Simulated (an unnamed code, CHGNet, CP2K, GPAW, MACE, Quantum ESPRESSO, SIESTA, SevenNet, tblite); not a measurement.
# Running H11C3IN2 (P2_1/c) (68 atoms) with CP2K

Aim: run H11C3IN2 (P2_1/c) (68 atoms) in CP2K and see how near its forces come to a plane-wave reference.

Method: the method is named at each step, in CP2K 2026.2.

### Step 1. The structure

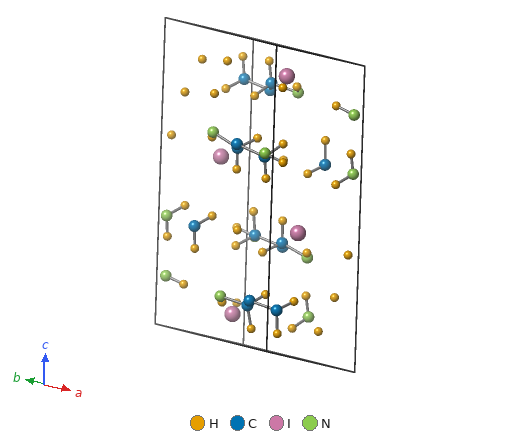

Start, viewed slightly off an axis; hydrogen orange, carbon blue, iodine pink, nitrogen green. Bonds to atoms that aren't drawn are left out. Some periodic images of atoms are drawn too.

The cell holds 68 atoms: 44 H, 12 C, 4 I and 8 N. Its edges and angles: a = 5.015 Å, b = 10.147 Å, c = 14.500 Å, α = 90.0°, β = 103.6°, γ = 90.0°. It derives from H11C3IN2 (P2_1/c), repeated 1×1×1. H11C3IN2, space group P2_1/c, structure from the Crystallography Open Database, 1 x 1 x 1 conventional cells; positions as listed; bonds to H set to neutron lengths (C-H 1.089, N-H 1.015, O-H 0.983, B-H 1.19 Å) where the listed ones are shorter. Then every atom was moved at random, 0.03 Å r.m.s. a Cartesian component (hydrogen 0.6 of that).

The yardstick, on the same geometry:

* method: Kohn-Sham DFT, PBE, SSSP efficiency 1.3.0 pseudopotentials, plane waves (Quantum ESPRESSO 7.5); sssp-pbe-1.3.0-efficiency, cutoffs 60/480 Ry, Γ point
* r.m.s. force component: 1.381 eV/Å
* longest force: 6.682 eV/Å
* pressure: 3.688 GPa
* gap (highest filled to lowest empty level): 4.363 eV
* time: 43 s on 2 MPI ranks of Arm Neoverse V2, shared host
* CPU time: 87 s

### Step 2. PBE, DZVP-UZH, 600/50 Ry, diagonalisation

Method: Kohn-Sham DFT, PBE, GTH-PBE pseudopotentials, Gaussian and plane waves, DZVP-MOLOPT (UZH set), diagonalisation.

input.inp reads:

```
&GLOBAL
  PROJECT cell
  RUN_TYPE ENERGY_FORCE
  PRINT_LEVEL LOW
&END GLOBAL
&FORCE_EVAL
  METHOD QS
  STRESS_TENSOR ANALYTICAL
  &DFT
    BASIS_SET_FILE_NAME BASIS_MOLOPT_UZH
    POTENTIAL_FILE_NAME POTENTIAL_UZH
    &MGRID
      CUTOFF 600
      REL_CUTOFF 50
      NGRIDS 5
    &END MGRID
    &QS
      EPS_DEFAULT 1.0E-12
    &END QS
    &SCF
      SCF_GUESS ATOMIC
      EPS_SCF 1.0E-06
      MAX_SCF 200
      ADDED_MOS 14
      &DIAGONALIZATION
        ALGORITHM STANDARD
      &END DIAGONALIZATION
      &SMEAR ON
        METHOD FERMI_DIRAC
        ELECTRONIC_TEMPERATURE [K] 580
      &END SMEAR
      &MIXING
        METHOD BROYDEN_MIXING
        ALPHA 0.3
        NBROYDEN 8
      &END MIXING
      &PRINT
        &RESTART OFF
        &END RESTART
      &END PRINT
    &END SCF
    &XC
      &XC_FUNCTIONAL PBE
      &END XC_FUNCTIONAL
    &END XC
    &PRINT
      &MULLIKEN ON
      &END MULLIKEN
      &LOWDIN ON
      &END LOWDIN
      &MO ON
        EIGENVALUES T
        OCCUPATION_NUMBERS T
        MO_INDEX_RANGE 69 92
        &EACH
          QS_SCF 0
        &END EACH
        ADD_LAST NUMERIC
      &END MO
    &END PRINT
  &END DFT
  &SUBSYS
    &CELL
      A 5.01520 0.00000 0.00000
      B 0.00000 10.14700 0.00000
      C -3.40914 0.00000 14.09395
    &END CELL
    &TOPOLOGY
      COORD_FILE_NAME structure.xyz
      COORD_FILE_FORMAT XYZ
    &END TOPOLOGY
    &KIND H
      BASIS_SET DZVP-MOLOPT-PBE-GTH-q1
      POTENTIAL GTH-PBE-q1
    &END KIND
    &KIND C
      BASIS_SET DZVP-MOLOPT-PBE-GTH-q4
      POTENTIAL GTH-PBE-q4
    &END KIND
    &KIND I
      BASIS_SET DZVP-MOLOPT-PBE-GTH-q7
      POTENTIAL GTH-PBE-q7
    &END KIND
    &KIND N
      BASIS_SET DZVP-MOLOPT-PBE-GTH-q5
      POTENTIAL GTH-PBE-q5
    &END KIND
  &END SUBSYS
  &PRINT
    &FORCES ON
    &END FORCES
    &STRESS_TENSOR ON
    &END STRESS_TENSOR
  &END PRINT
&END FORCE_EVAL
```

structure.xyz reads:

```xyz
68

H -0.88259 9.49394 4.13249
H 4.14741 4.38168 2.94113
H 2.43981 0.70014 9.93116
H -2.53404 5.75284 11.18750
H 3.15160 0.01076 5.28439
H 0.13662 5.06386 1.74511
H -1.56780 10.13097 8.80703
H 1.42027 5.10983 12.38915
H -0.43663 9.33494 5.73455
H 3.76171 4.28244 1.31158
H 2.07273 0.80760 8.36293
H -2.15551 5.90880 12.81662
H 3.18797 3.65485 4.91259
H 0.12840 8.71840 2.12579
H -1.61626 6.52026 9.17262
H 1.50557 1.47548 11.96435
H -0.38719 4.40299 5.20856
H 3.72278 9.51352 1.84490
H 2.00883 5.69815 8.88920
H -2.13006 0.63561 12.22129
H 2.64965 5.54026 6.11283
H 0.65598 0.49274 0.92766
H -1.06375 4.62663 7.97760
H 0.96585 9.66167 13.16079
H 2.07492 5.70921 4.45947
H 1.21893 0.62800 2.58159
H -0.44564 4.46569 9.61954
H 0.39052 9.54924 11.50870
H -0.83435 6.96723 3.89035
H 4.15179 1.90114 3.18735
H 2.45795 3.21934 10.25448
H -2.56993 8.26443 10.91957
H -0.36637 6.88413 5.56373
H 3.66613 1.81611 1.46394
H 1.98105 3.29006 8.54291
H -2.03790 8.29791 12.60535
H 2.10126 8.19015 4.45510
H 1.16863 3.13339 2.57454
H -0.56030 1.95512 9.64759
H 0.45439 7.02365 11.50940
H 2.53797 8.05662 6.20317
H 0.74818 2.98555 0.85748
H -0.95957 2.09140 7.88796
H 0.87140 7.14998 13.25085
C 2.96228 5.62702 5.08721
C 0.35614 0.55037 1.98936
C -1.36897 4.49766 8.96262
C 1.26610 9.55036 12.14490
C 3.81443 6.86901 4.91132
C -0.44943 1.79460 2.12776
C 2.77122 3.23801 9.13950
C 2.04993 8.34104 11.92616
C 2.97001 8.12886 5.13485
C 0.28827 3.06348 1.88408
C -1.34867 2.02737 8.86524
C 1.24961 7.10676 12.26822
[... 8 atom lines left out ...]
N 3.73261 4.39182 4.69681
N -0.45401 9.49353 2.31690
N -2.16447 5.66050 9.41208
N 2.04790 0.61704 11.74646
```

On the command line:

```console
$ OMP_NUM_THREADS=1 mpirun -np 4 cp2k.psmp -i input.inp > output.txt
```

Numbers of over 12 decimals in the logs are rounded to 6 here.

Log:

```text
CP2K| version string:                                       CP2K version 2026.2
 CP2K| Input file name                                                 input.inp
 GLOBAL| Basis set file name                                    BASIS_MOLOPT_UZH
 GLOBAL| Potential file name                                       POTENTIAL_UZH
 GLOBAL| Run type                                                   ENERGY_FORCE
 GLOBAL| Total number of message passing processes                             4
 GLOBAL| Number of threads for this process                                    1
 TOTAL NUMBERS AND MAXIMUM NUMBERS
  Total number of            - Atomic kinds:                                   4
                             - Atoms:                                         68
                             - Shell sets:                                    68
                             - Shells:                                       252
                             - Primitive Cartesian functions:                336
                             - Cartesian basis functions:                    556
                             - Spherical basis functions:                    532
  Maximum angular momentum of- Orbital basis functions:                        2
                             - Local part of the GTH pseudopotential:          2
                             - Non-local part of the GTH pseudopotential:      4
 SCF PARAMETERS         Density guess:                                    ATOMIC
                        max_scf:                                             200
                        eps_scf:                                        1.00E-06
                        added MOs                                        14    0
                        Mixing method:                            BROYDEN_MIXING
                                                charge density mixing in g-space
                        Smear method:                                FERMI_DIRAC
                        Electronic temperature [K]:                        580.0
                        Electronic temperature [a.u.]:                  1.84E-03
                        Accuracy threshold:                             1.00E-10
 Extrapolation method: initial_guess
 Number of electrons:                                                        160
 Number of occupied orbitals:                                                 80
 Number of molecular orbitals:                                                94
 Number of orbital functions:                                                532
 Number of independent orbital functions:                                    532
 SCF WAVEFUNCTION OPTIMIZATION
  Step     Update method      Convergence         Total energy    Change
     1 NoMix/Diag. 0.30E+00     0.81145822      -218.1148745798 -2.18E+02
     2 Broy./Diag. 0.30E+00     0.13948320      -199.0402743976  1.91E+01
     3 Broy./Diag. 0.30E+00     0.09093252      -212.5036286897 -1.35E+01
     4 Broy./Diag. 0.30E+00     0.03915844      -219.4437666158 -6.94E+00
     5 Broy./Diag. 0.30E+00     0.01110109      -219.9696980797 -5.26E-01
     6 Broy./Diag. 0.30E+00     0.00453965      -219.9669378914  2.76E-03
     7 Broy./Diag. 0.30E+00     0.00230530      -219.9055085615  6.14E-02
[...]
16 Broy./Diag. 0.30E+00     0.00000474      -219.9285296072 -7.65E-05
    17 Broy./Diag. 0.30E+00     0.00000135      -219.9285478597 -1.83E-05
    18 Broy./Diag. 0.30E+00     0.00000089      -219.9285637605 -1.59E-05
  *** SCF run converged in    18 steps ***
  Electronic density on regular grids:       -159.9999999999        0.0000000001
  Core density on regular grids:              159.9999999998       -0.0000000002
  Total charge density on r-space grids:       -0.0000000001
  Total charge density g-space grids:          -0.0000000001
  Overlap energy of the core charge distribution:               1.66596e-05
  Self energy of the core charge distribution:               -519.371159
  Core Hamiltonian energy:                                    153.204600
  Hartree energy:                                             212.977988
  Exchange-correlation energy:                                -66.740009
  Electronic entropic energy:                                  -0.000000
  Fermi energy:                                                 0.121392
  Total energy:                                              -219.928564
  Total energy (extrapolated to T->0):                       -219.928564
 MO| EIGENVALUES AND OCCUPATION NUMBERS
 MO|
 MO|  Index      Eigenvalue [a.u.]        Eigenvalue [eV]             Occupation
 MO|     69              -0.017634              -0.479848               2.000000
 MO|     70              -0.014797              -0.402637               2.000000
 MO|     71              -0.006740              -0.183395               2.000000
 MO|     72              -0.003829              -0.104195               2.000000
 MO|     73              -0.001848              -0.050274               2.000000
 MO|     74               0.000356               0.009681               2.000000
[...]
MO|     90               0.248676               6.766805               0.000000
 MO|     91               0.253634               6.901723               0.000000
 MO|     92               0.257598               7.009585               0.000000
 MO| Sum:                                                             160.000000
 MO| E(Fermi):            0.121392 a.u.          3.303240 eV
 MO| Band gap:            0.168505 a.u.          4.585266 eV
 !-----------------------------------------------------------------------------!
                     Mulliken Population Analysis
 #  Atom  Element  Kind  Atomic population                           Net charge
       1     H        1          0.722446                              0.277554
       2     H        1          0.709669                              0.290331
       3     H        1          0.723270                              0.276730
       4     H        1          0.699828                              0.300172
       5     H        1          0.876262                              0.123738
       6     H        1          0.877515                              0.122485
[...]
# Total charge                            160.000000                 -0.000000
 !-----------------------------------------------------------------------------!
 LOWDIN POPULATION ANALYSIS
 #  Atom  Element  Kind  Atomic population                           Net charge
[...]
66     N        4          4.868891                              0.131109
      67     N        4          4.883731                              0.116269
      68     N        4          4.881091                              0.118909
 # Total charge                            160.000000                 -0.000000
 ENERGY| Total FORCE_EVAL ( QS ) energy [hartree]           -219.928559
 FORCES| Atomic forces [hartree/bohr]
 FORCES|   Atom     x               y               z               |f|
 FORCES|      1  1.15675556E-02  6.08161416E-03 -3.68668139E-02   3.91146563E-02
 FORCES|      2 -1.37234199E-02  1.13863074E-02  4.43666975E-02   4.78161489E-02
 FORCES|      3 -2.25488879E-02 -9.72973259E-03  7.62369469E-02   8.00948944E-02
 FORCES|      4 -7.68280209E-03 -5.79054412E-03 -1.87242483E-02   2.10512071E-02
 FORCES|      5 -2.05481779E-02  3.25133858E-02  1.10896376E-02   4.00290885E-02
 FORCES|      6  2.27578451E-02  3.71946244E-02 -3.87324709E-03   4.37762680E-02
[...]
FORCES|     66  5.00172657E-02  4.53168852E-02  5.76570011E-02   8.87675432E-02
 FORCES|     67  4.05077778E-02  9.27263864E-03  2.01750789E-02   4.61941089E-02
 FORCES|     68 -6.21338545E-02 -5.32039950E-03 -3.81500440E-02   7.31050504E-02
 FORCES| Sum     1.33189667E-04  7.75411079E-05  1.64102046E-04
 FORCES| Total atomic force                                       2.25125726E-04
 STRESS| Analytical stress tensor [bar]
 STRESS|                        x                   y                   z
 STRESS|      x        6.12598576735E+04  -1.70810285057E+03   3.95049181941E+03
 STRESS|      y       -1.70810285057E+03   1.83483867112E+04  -1.99229034841E+02
 STRESS|      z        3.95049181941E+03  -1.99229034841E+02   4.17185774767E+04
 STRESS| 1/3 Trace                                             4.04422739538E+04
```

Banners, paths, timers and routine set-up lines are dropped from the logs unmarked, and long logs keep their key lines alone; longer cuts are marked.

Against the reference:

```yaml
r_m_s_force_component: 1.44 eV/Å
r_m_s_difference_of_force_components: 95.23 meV/Å
longest_difference_of_force_vectors: 400.5 meV/Å
force_difference_over_r_m_s_force: 6.898 %
slope_of_forces_against_the_reference_s: 1.042
correlation_of_force_components: 0.9986
spacing_of_highest_filled_and_lowest_empty_level: 4.585 eV
gap_difference: 0.2219 eV
pressure: 4.044 GPa
pressure_difference: 0.3565 GPa
```

Length of the force difference by element (eV/Å):

| element | atoms | mean | most |
| --- | --- | --- | --- |
| C | 12 | 0.093 | 0.13 |
| H | 44 | 0.13 | 0.40 |
| I | 4 | 0.059 | 0.061 |
| N | 8 | 0.22 | 0.34 |

Levels nearest the highest filled one (eV from it): -0.83, -0.75, -0.53, -0.45, -0.40, -0.34, -0.25, -0.20, -0.08, -0.05, -0.04, 0.00, 4.59, 4.98, 5.17, 5.27, 5.37, 5.56, 5.88, 5.99, 6.09, 6.42, 6.56, 6.66.

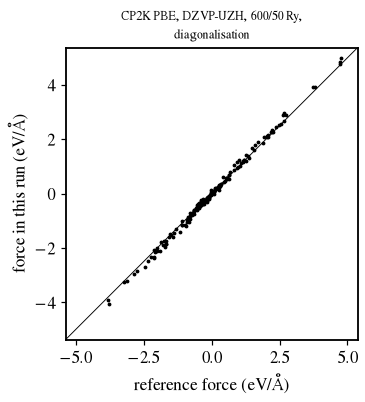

Force components against those of the reference; the line marks equality.

Local excerpt of 9 atoms (numbers count through the whole input) about I57, one of the 4 I atoms; x, y, z are measured from there.

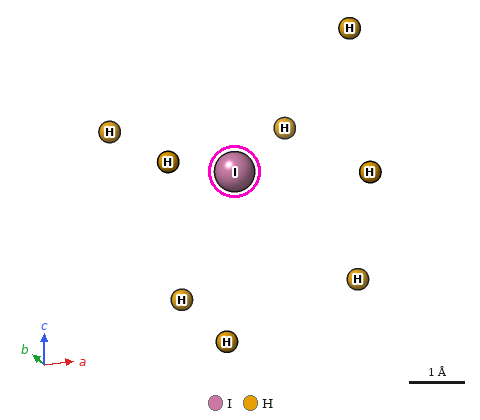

The atoms of the table, within 3.4 Å (arrows a, b, c point along x, y, z); some may hide others; the central atom is ringed.

| atom | x | y | z | distance (Å) | bonds | Mulliken charge (e) | Fx | Fy | Fz (eV/Å) |
| --- | --- | --- | --- | --- | --- | --- | --- | --- | --- |
| I57 | 0.00 | 0.00 | 0.00 | 0.00 | 0 | -0.49 | -0.19 | 0.05 | -0.03 |
| H7 | -1.83 | 1.78 | 0.45 | 2.59 | 1 | 0.11 | 1.25 | -2.34 | -0.36 |
| H15 | -1.87 | -1.83 | 0.81 | 2.74 | 1 | 0.14 | -0.34 | -0.25 | 0.00 |
| H9 | -0.70 | 0.98 | -2.62 | 2.89 | 1 | 0.16 | -0.42 | 0.25 | 0.13 |
| H41 | 2.28 | -0.29 | -2.16 | 3.15 | 1 | 0.11 | 0.43 | 0.33 | -1.30 |
| H11 | 1.81 | 2.60 | 0.00 | 3.17 | 1 | 0.14 | -1.04 | -0.39 | -1.17 |
| H33 | -0.63 | -1.47 | -2.80 | 3.22 | 1 | 0.09 | 1.24 | -0.07 | 1.14 |
| H19 | 1.75 | -2.65 | 0.53 | 3.22 | 1 | 0.16 | -1.60 | 0.26 | -0.92 |
| H32 | 2.19 | -0.09 | 2.56 | 3.37 | 1 | 0.11 | -0.11 | 0.09 | -0.59 |

Forces lie 6.9 % from the reference's.

### Step 3. PBE, SZV-MOLOPT-SR, 600/50 Ry, TRS4 filter 1e-05, SCF 1e-06

Method: Kohn-Sham DFT, PBE, GTH-PBE pseudopotentials, Gaussian and plane waves, SZV-MOLOPT-SR-GTH, linear-scaling purification of the density matrix.

input.inp reads:

```
&GLOBAL
  PROJECT cell
  RUN_TYPE ENERGY_FORCE
  PRINT_LEVEL LOW
&END GLOBAL
&FORCE_EVAL
  METHOD QS
  STRESS_TENSOR ANALYTICAL
  &DFT
    BASIS_SET_FILE_NAME BASIS_MOLOPT
    POTENTIAL_FILE_NAME GTH_POTENTIALS
    &MGRID
      CUTOFF 600
      REL_CUTOFF 50
      NGRIDS 5
    &END MGRID
    &QS
      EPS_DEFAULT 1.0E-10
      LS_SCF T
    &END QS
    &LS_SCF
      PURIFICATION_METHOD TRS4
      EPS_FILTER 1.0E-05
      EPS_SCF 1.0E-06
      MAX_SCF 60
      S_PRECONDITIONER ATOMIC
      MIXING_FRACTION 0.45
      REPORT_ALL_SPARSITIES F
    &END LS_SCF
    &XC
      &XC_FUNCTIONAL PBE
      &END XC_FUNCTIONAL
    &END XC
    &PRINT
      &MULLIKEN ON
      &END MULLIKEN
    &END PRINT
  &END DFT
  &SUBSYS
    &CELL
      A 5.01520 0.00000 0.00000
      B 0.00000 10.14700 0.00000
      C -3.40914 0.00000 14.09395
    &END CELL
    &COORD
      SCALED
      H 0.02333 0.93564 0.29321
      H 0.96882 0.43182 0.20868
      H 0.96547 0.06900 0.70464
      H 0.03431 0.56695 0.79378
      H 0.88328 0.00106 0.37494
      H 0.11141 0.49905 0.12382
      H 0.11216 0.99842 0.62488
      H 0.88073 0.50358 0.87904
      H 0.18952 0.91997 0.40688
      H 0.81332 0.42204 0.09306
      H 0.81664 0.07959 0.59337
      H 0.18836 0.58232 0.90937
      H 0.87260 0.36019 0.34856
      H 0.12813 0.85921 0.15083
      H 0.12013 0.64258 0.65082
      H 0.87725 0.14541 0.84890
      H 0.17401 0.43392 0.36956
      H 0.83128 0.93757 0.13090
      H 0.82928 0.56156 0.63071
      H 0.16472 0.06264 0.86713
[... 44 atom lines left out ...]
      N 0.97079 0.43282 0.33325
      N 0.02122 0.93560 0.16439
      N 0.02237 0.55785 0.66781
      N 0.97488 0.06081 0.83344
    &END COORD
    &KIND H
      BASIS_SET SZV-MOLOPT-SR-GTH-q1
      POTENTIAL GTH-PBE-q1
    &END KIND
    &KIND C
      BASIS_SET SZV-MOLOPT-SR-GTH-q4
      POTENTIAL GTH-PBE-q4
    &END KIND
    &KIND I
      BASIS_SET SZV-MOLOPT-SR-GTH-q7
      POTENTIAL GTH-PBE-q7
    &END KIND
    &KIND N
      BASIS_SET SZV-MOLOPT-SR-GTH-q5
      POTENTIAL GTH-PBE-q5
    &END KIND
  &END SUBSYS
  &PRINT
    &FORCES ON
    &END FORCES
    &STRESS_TENSOR ON
    &END STRESS_TENSOR
  &END PRINT
&END FORCE_EVAL
```

On the command line:

```console
$ OMP_NUM_THREADS=1 cp2k.psmp -i input.inp > output.txt
```

Log:

```text
CP2K| version string:                                       CP2K version 2026.2
 CP2K| Input file name                                                 input.inp
 GLOBAL| Basis set file name                                        BASIS_MOLOPT
 GLOBAL| Potential file name                                      GTH_POTENTIALS
 GLOBAL| Run type                                                   ENERGY_FORCE
 GLOBAL| Total number of message passing processes                             1
 GLOBAL| Number of threads for this process                                    1
[... lines left out ...]
 Re-scaling the density matrix to get the right number of electrons
[... lines left out ...]
 SCF run converged in     7 steps.
[... lines left out ...]
      68     N        4          5.559503                             -0.559503
 # Total charge                            159.999775                  0.000225
 !-----------------------------------------------------------------------------!
 ENERGY| Total FORCE_EVAL ( QS ) energy [hartree]           -219.030628
 FORCES| Atomic forces [hartree/bohr]
 FORCES|   Atom     x               y               z               |f|
 FORCES|      1  3.13714817E-02  1.19882611E-02 -9.17367046E-02   9.76908964E-02
 FORCES|      2 -3.47152700E-02  1.63756932E-02  1.02874177E-01   1.09801683E-01
 FORCES|      3 -4.61496144E-02 -1.39009476E-02  1.41714461E-01   1.49686378E-01
[...]
FORCES|     67  3.89723173E-02  1.81594783E-02  4.83767830E-02   6.47218765E-02
 FORCES|     68 -6.79851193E-02 -3.56124095E-04 -6.45214167E-02   9.37289522E-02
 FORCES| Sum     9.16013976E-05  4.68199373E-05  7.74130700E-04
 FORCES| Total atomic force                                       7.80936146E-04
 STRESS| Analytical stress tensor [bar]
 STRESS|                        x                   y                   z
 STRESS|      x        1.05777237552E+05  -2.82031487663E+03   2.17069573984E+03
 STRESS|      y       -2.82031487663E+03   7.91565683831E+04  -1.10581812785E+02
 STRESS|      z        2.17069573984E+03  -1.10581812785E+02   4.17248167304E+04
 STRESS| 1/3 Trace                                             7.55528742218E+04
```

Compared with the plane-wave run:

* r.m.s. force component: 2.052 eV/Å
* r.m.s. difference of force components: 935.3 meV/Å
* longest difference of force vectors: 3779 meV/Å
* force difference over r.m.s. force: 67.75 %
* slope of forces against the reference's: 1.375
* correlation of force components: 0.9252
* pressure: 7.555 GPa
* pressure difference: 3.868 GPa
* energy less the same-level run's: -0.0152 meV/atom
* r.m.s. force difference from the same-level run: 2.001 meV/Å

This is a coarse setting, run to see what it loses.

Against the first run (6.9 %), the force difference from the reference is 68 % (7 SCF steps against 18).

(Part 1 of 3 ends here.)

[Also dropped from logs without a mark: logging warnings of Python, and SIESTA's first energy breakdown and zero terms.]

[Logs are printed without paths, hosts, clocks, repeated set-up lines and the standing remarks that a program may print on its own settings, such as how far it seeks lower states.]

[Hosts, paths, dates, database ids (printed as entryN), source tags and the programs' standing remarks are cut or masked in the printed files.]
